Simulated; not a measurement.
# From r2SCAN to G0W0: ZrO2 (P2_1/c), part 2 of 3

How far does one-shot GW move the r2SCAN gap of ZrO2 (P2_1/c)?

r2SCAN, then G0W0 on it, plane waves, PAW. Known limits of the many-body steps: finite bands, screening cutoff and k mesh; no spin-orbit coupling in G0W0.

So far. Step 2 (Bands along the symmetry lines): Over mesh and path the gap is 4.165 eV, from k = Γ to k = (-0.500, 0.000, 0.000). The least direct gap found is 4.235 eV, at k = (-0.500, 0.000, 0.000).

## (3) One-shot GW

G0W0 replaces the xc potential by a self-energy built once from the orbitals of the start. Levels are corrected in the window of bands that the input names, at points of the mesh.

This step: G0W0 on r2SCAN, plane waves, PAW.

File input.yaml:

```yaml
crystal:
  lattice:
    - [5.1487, 0.0, 0.0]
    - [0.0, 5.2023, 0.0]
    - [-0.8477618041, 0.0, 5.2551587544]
  atoms:
    - { symbol: Zr, position: [0.2762, 0.0397, 0.209] }
    - { symbol: Zr, position: [0.7238, 0.5397, 0.291] }
    - { symbol: Zr, position: [0.7238, 0.9603, 0.791] }
    - { symbol: Zr, position: [0.2762, 0.4603, 0.709] }
    - { symbol: O, position: [0.449, 0.7559, 0.4792] }
    - { symbol: O, position: [0.551, 0.2559, 0.0208] }
    - { symbol: O, position: [0.551, 0.2441, 0.5208] }
    - { symbol: O, position: [0.449, 0.7441, 0.9792] }
    - { symbol: O, position: [0.0694, 0.3315, 0.3463] }
    - { symbol: O, position: [0.9306, 0.8315, 0.1537] }
    - { symbol: O, position: [0.9306, 0.6685, 0.6537] }
    - { symbol: O, position: [0.0694, 0.1685, 0.8463] }
kpoints:
  mp_grid: { grid: [4, 4, 4] }
hamiltonian:
  xc: r2scan
scf:
  occupations: { method: fixed }
gw:
  n_empty_bands: 771
  ecut_chi: 180.0
  qp_bands: [v4, c4]
  qp_kpoints: band_edges
  screening: { model: contour_deformation }
```

Started as:

```bash
$ dft run input.yaml --threads 3 --pin off --max-ram 92160MiB --backend cuda --events-out ev --progress --plain --runs-dir out --devices 1 --max-vram 13GiB
```

Numbers of over 12 decimals in the logs are rounded to 6 here.

What it wrote:

```text
GPUs: using 1 of 1 available (devices: 1).
[...]
GPU FFT provider: cuFFT
GPU libraries: cuBLAS 13.8.2, cuFFT 12.4.0, cuSOLVER 12.3.4
Crystal: 12 atoms, lattice volume = 140.760 Å³
Basis set: ecut = 500 eV, 3617 PW (Γ), exchange–correlation on 160×160×160 points (64 copies of the dense FFT grid, shifted against one another)
Bands: 60, of which v1, the nominal top of the filled ones, is band 48 counted from 1 (47 counted from 0)
Symmetry: 4 space group operations
[...]
k-points: 30 of 64
[...]
GPU buffer pool allocated for 64000 grid points (all kernels)
[...]
SCF iter   1: F=—  HF=-21352.672826 eV  |F-HF|=—  |Δ(HF+E_count)|=         —  Δρ=1.41e-2  dr2=3.38e-1  dr2_τ=7.39e-1  ethr=1.77e-3  ⟨swp⟩=4.8  Hψ=5856  notcnv=0  defer=295
[...]
SCF iter   8: F=-21352.900710 eV  HF=-21352.900710 eV  |F-HF|=1.90e-9  |Δ(HF+E_count)|=   1.27e-7  Δρ=2.76e-6  dr2=9.82e-9  dr2_τ=1.18e-9  ethr=1.04e-10  ⟨swp⟩=9.4  Hψ=6927  notcnv=0
SCF 1 converged in 8 iterations: F = -21352.900710 eV  dr2 = 9.82e-9
[...]
NSCF: frozen V_eff on 30 k-points
the band table was solved once the SCF had ended and its energy, with any forces and stress, was formed, with the checks that follow a solve (6579 applications of the Hamiltonian). They found nothing against the state; the energy, forces and stress were not computed again (output.eigenvalues in the input reference)
[...]
G₀W₀ screening: q 1/30
[... further progress lines ...]
[...]
SCF converged after 8 iterations
Free energy (F): -21352.900710 eV
[...]
Internal energy: -21352.900710 eV  (E = F + TS)
E sigma→0 (E₀):  -21352.900710 eV
Fermi energy:    10.196350 eV
[...]
--- Band table (eV; the first three rows and the last of 30) ---
  k-point 0: bands = [... 44 lower, 9.5841, 9.6806, 9.9702, 10.1964, 14.7237, 15.0982, 15.3453, 15.6362, ... 8 higher]
  k-point 1: bands = [... 44 lower, 9.5595, 9.6099, 9.7998, 9.9595, 14.7839, 15.1073, 15.1230, 15.5481, ... 8 higher]
  k-point 2: bands = [... 44 lower, 9.4151, 9.4151, 9.7296, 9.7296, 14.9362, 14.9362, 15.2580, 15.2580, ... 8 higher]
  k-point 29: bands = [... 44 lower, 9.1780, 9.1780, 9.4928, 9.4928, 14.7822, 14.7822, 15.3296, 15.3296, ... 8 higher]
--- G₀W₀: contour deformation, 6 samples at zero and on the imaginary axis and 1 off it, 64 q-points, 771 empty bands' worth ---
  eigenvalues of the whole cell's RPA ε∞ on this k-mesh (on a slab, of 1 + 4πα/V) = 4.3005, 4.6529, 4.6752; static W/v taken at q = 0 is 0.220162
  bands read: the sum over 819 bands ends inside a degenerate multiplet in 14 slots, whose members it reads at an even weight; the widest, k=2: bands 819 to 820 (counted from 1) at 1/2 each
  gw.qp_kpoints: band_edges: 25 of 30 stored k-points solved, in 1 pass; an edge of the gap read off the rows below is read off those points alone
    valence top: of the k-points left out ik 7 came nearest to being solved in a further pass, in band 48 (counted from 1, as in the quasiparticle table): it holds the edge there only if its correction is more favourable than any solved in that band by at least 0.536 eV; those differ by 0.075 eV
    conduction bottom: of the k-points left out ik 28 came nearest to being solved in a further pass, in band 49 (counted from 1, as in the quasiparticle table): it holds the edge there only if its correction is more favourable than any solved in that band by at least 0.487 eV; those differ by 0.121 eV
    ik  band        ε_KS         Σx   Σc(E_QP)       V_xc       Z   E_QP_lin       E_QP  E_QP is
     0    45      9.5841   -25.7276     4.1811   -21.1010  0.7641     9.1363     9.1386  root
     0    46      9.6806   -26.2839     4.1784   -21.6517  0.7695     9.2246     9.2268  root
     0    47      9.9702   -26.4393     4.2124   -21.7924  0.7688     9.5336     9.5356  root
     0    48     10.1964   -25.7899     4.3094   -21.0587  0.7584     9.7725     9.7746  root
     0    49     14.7237   -10.1510    -5.0961   -15.9700  0.8148    15.4515    15.4466  root
     0    50     15.0982   -10.9634    -5.4566   -17.2618  0.8066    15.9475    15.9400  root
     0    51     15.3453   -11.2256    -5.1453   -17.1955  0.8037    16.1769    16.1698  root
     0    52     15.6362   -11.2288    -5.5369   -17.6393  0.7975    16.5187    16.5098  root
     1    45      9.5595   -25.7676     4.2984   -20.9621  0.7628     9.0492     9.0524  root
     1    46      9.6099   -26.2653     4.2052   -21.6021  0.7688     9.1496     9.1518  root
     1    47      9.7998   -26.2043     4.2368   -21.5183  0.7666     9.3484     9.3506  root
     1    48      9.9595   -25.5101     4.2799   -20.7848  0.7588     9.5117     9.5141  root
     1    49     14.7839   -10.6236    -5.0590   -16.4447  0.8116    15.5515    15.5460  root
     1    50     15.1073   -11.3370    -5.0825   -17.2492  0.8040    15.9440    15.9370  root
     1    51     15.1230   -11.0872    -5.4303   -17.3618  0.8054    15.9748    15.9672  root
     1    52     15.5481   -11.3727    -5.5273   -17.7869  0.7981    16.4441    16.4350  root
     2    45      9.4151   -26.4064     4.2644   -21.6589  0.7694     8.9294     8.9320  root
     2    46      9.4151   -26.4064     4.2644   -21.6589  0.7694     8.9294     8.9320  root
     2    47      9.7296   -25.6845     4.2765   -20.9364  0.7617     9.2554     9.2580  root
     2    48      9.7296   -25.6845     4.2765   -20.9364  0.7617     9.2554     9.2580  root
     2    49     14.9362   -11.3325    -5.0063   -17.1571  0.8056    15.7610    15.7545  root
     2    50     14.9362   -11.3325    -5.0063   -17.1571  0.8056    15.7610    15.7545  root
     2    51     15.2580   -11.1786    -5.4407   -17.4757  0.8031    16.1222    16.1143  root
     2    52     15.2580   -11.1786    -5.4407   -17.4757  0.8031    16.1222    16.1143  root
     3    45      9.3314   -25.4426     4.2078   -20.7601  0.7613     8.8540     8.8567  root
     3    46      9.4376   -25.8998     4.2916   -21.1126  0.7637     8.9391     8.9420  root
     3    47      9.8975   -26.4098     4.2313   -21.7387  0.7682     9.4556     9.4577  root
     3    48      9.9871   -25.6180     4.2891   -20.8878  0.7585     9.5436     9.5459  root
     3    49     15.1171   -11.1693    -5.1093   -17.0907  0.8059    15.9358    15.9291  root
     3    50     15.2249   -11.0592    -5.2784   -17.1595  0.8051    16.0537    16.0467  root
     3    51     15.4125   -11.3185    -5.2547   -17.4167  0.8020    16.2635    16.2560  root
     3    52     15.4748   -11.2434    -5.2565   -17.3413  0.8016    16.3239    16.3162  root
     4    45      9.3967   -25.8737     4.2555   -21.1366  0.7641     8.9124     8.9151  root
     4    46      9.5105   -25.9474     4.2945   -21.1579  0.7638     9.0127     9.0156  root
     4    47      9.7303   -26.0204     4.2556   -21.3095  0.7643     9.2726     9.2750  root
     4    48      9.8662   -25.8223     4.2534   -21.1202  0.7621     9.4153     9.4176  root
     4    49     14.9444   -10.8104    -5.1421   -16.7457  0.8089    15.7439    15.7377  root
     4    50     15.1810   -11.4926    -5.1038   -17.4384  0.8029    16.0302    16.0229  root
     4    51     15.3215   -11.2133    -5.3739   -17.4374  0.8028    16.1795    16.1717  root
     4    52     15.5015   -11.4386    -5.3088   -17.6098  0.8010    16.3719    16.3638  root
[...]
27    49     14.9763   -11.7870    -4.8022   -17.3984  0.8046    15.7917    15.7855  root
    27    50     14.9763   -11.7870    -4.8022   -17.3984  0.8046    15.7917    15.7855  root
    27    51     15.3281   -11.0688    -5.3556   -17.2569  0.8046    16.1679    16.1606  root
    27    52     15.3281   -11.0688    -5.3556   -17.2569  0.8046    16.1679    16.1606  root
    29    45      9.1780   -25.6434     4.1887   -20.9429  0.7662     8.6632     8.6663  root
    29    46      9.1780   -25.6434     4.1887   -20.9429  0.7662     8.6632     8.6663  root
    29    47      9.4928   -25.8936     4.2677   -21.1293  0.7647     8.9932     8.9961  root
    29    48      9.4928   -25.8936     4.2677   -21.1293  0.7647     8.9932     8.9961  root
    29    49     14.7822   -10.9676    -4.9706   -16.7138  0.8086    15.5635    15.5577  root
    29    50     14.7822   -10.9676    -4.9706   -16.7138  0.8086    15.5635    15.5577  root
    29    51     15.3296   -10.9300    -5.2464   -16.9872  0.8067    16.1472    16.1404  root
    29    52     15.3296   -10.9300    -5.2464   -16.9872  0.8067    16.1472    16.1404  root
```

Elapsed: 2.9 min, on 1 × NVIDIA H100 80GB HBM3 (shared by 6 runs) with 3 threads of AMD EPYC 7R13 (Zen 3), shared host; peak memory 5.2 GiB; 5.2 min of CPU time.

This step gave:

| Item | Value |
| --- | --- |
| bands summed | 819 |
| RPA ε∞ on this mesh (eigenvalues) | 4.300, 4.653, 4.675 |
| plane waves in the screening matrix | 771 |
| q-points in the mesh | 64 |
| G0W0 gap over the corrected points | 5.343 eV |
| k of the valence top | 0, 0, 0 |
| k of the conduction bottom | -0.5, 0, 0 |
| starting gap on the mesh | 4.165 eV |
| Z at the valence top | 0.7584 |
| Z at the conduction bottom | 0.8124 |
| least direct G0W0 gap over the corrected points | 5.422 eV |

Over 25 of 30 irreducible mesh points the G0W0 gap is 5.343 eV, from k = Γ to k = (-0.500, 0.000, 0.000). The r2SCAN gap of this run on the mesh is 4.165 eV. The two states that bound the G0W0 gap lie that far apart at the start, so the correction of the gap is 5.343 − 4.165 = +1.178 eV.

Labels follow the order of the start: v1 is the top filled band, c1 the lowest empty one; levels that stay degenerate share a row, the window can cut a multiplet, doubted levels are not marked in this list, bands outside the window were not corrected, and the list may be a part of the corrected levels. The levels before and after the correction (eV, zero at the valence-band top of each column):

|  | conduction bottom | valence top |
| --- | --- | --- |
| Kohn-Sham | 4.17 | 0.00 |
| G0W0 | 5.34 | 0.00 |

|  | level | occupation | energy (eV) |
| --- | --- | --- | --- |
| Kohn-Sham | Γ v3 | 2 | -0.516 |
| Kohn-Sham | Γ v2 | 2 | -0.226 |
| Kohn-Sham | Γ v1 | 2 | 0.000 |
| Kohn-Sham | Γ c1 | 0 | 4.527 |
| Kohn-Sham | Γ c2 | 0 | 4.902 |
| Kohn-Sham | Γ c3 | 0 | 5.149 |
| Kohn-Sham | (-0.5 0 0) v3 | 2 | -0.558 |
| Kohn-Sham | (-0.5 0 0) v2 | 2 | -0.423 |
| Kohn-Sham | (-0.5 0 0) v1 | 2 | -0.069 |
| Kohn-Sham | (-0.5 0 0) c1 | 0 | 4.165 |
| Kohn-Sham | (-0.5 0 0) c2 | 0 | 5.051 |
| Kohn-Sham | (-0.5 0 0) c3 | 0 | 5.097 |
| G0W0 | Γ v3 | 2 | -0.548 |
| G0W0 | Γ v2 | 2 | -0.239 |
| G0W0 | Γ v1 | 2 | 0.000 |
| G0W0 | Γ c1 | 0 | 5.672 |
| G0W0 | Γ c2 | 0 | 6.165 |
| G0W0 | Γ c3 | 0 | 6.395 |
| G0W0 | (-0.5 0 0) v3 | 2 | -0.614 |
| G0W0 | (-0.5 0 0) v2 | 2 | -0.456 |
| G0W0 | (-0.5 0 0) v1 | 2 | -0.079 |
| G0W0 | (-0.5 0 0) c1 | 0 | 5.343 |
| G0W0 | (-0.5 0 0) c2 | 0 | 6.310 |
| G0W0 | (-0.5 0 0) c3 | 0 | 6.348 |

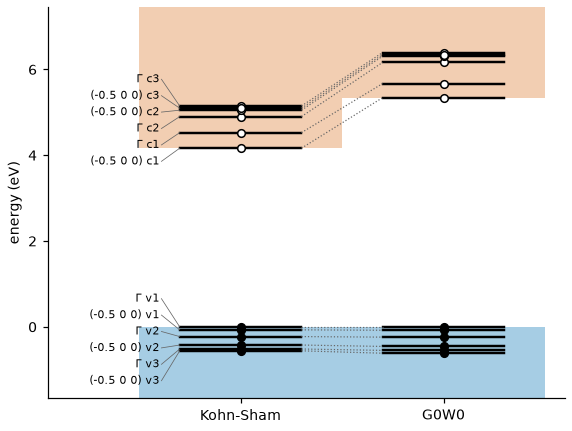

Levels before and after the correction. Shaded: valence and conduction bands. Filled marks are occupied levels, open marks empty ones.

The parts of the quasiparticle energy for the two states that bound the G0W0 gap, in eV on the run's own scale (QP = start + Σx + Σc − Vxc, with Σc at the quasiparticle energy):

| edge | k | band | start | Σx | Σc | Vxc | Z | QP |
| --- | --- | --- | --- | --- | --- | --- | --- | --- |
| valence top | Γ | 48 | 10.196 | −25.790 | 4.309 | −21.059 | 0.758 | 9.775 |
| conduction bottom | (-0.500, 0.000, 0.000) | 49 | 14.362 | −10.928 | −4.910 | −16.595 | 0.812 | 15.118 |

[end of part 2 of 3]

[Paths, hosts, dates, memory and timing lines, banners, echoed tables and standing remarks are left out of the program output.]

[Logs are printed without paths, hosts, clocks, repeated set-up lines and the standing remarks that a program may print on its own settings, such as how far it seeks lower states.]

[Runs of the session that timed out or met a known fault of the program may be left out.]

[Cells called generated may have been cut or substituted from an entry of the Crystallography Open Database or the Materials Project.]

[Hosts, paths, dates, database ids (printed as entryN), source tags and the programs' standing remarks are cut or masked in the printed files.]

[Where an RPA ε∞ is given, it is that of the G0W0 mesh and is not shown converged in it. Names of k-points follow the symmetry that the program found, which can be lower than the space group named. Band edges on a path are those of the sampled points; other points can move an edge, and change direct to indirect where valleys lie close.]

[Hybrid gaps are those of their k-mesh and are not shown converged in it.]
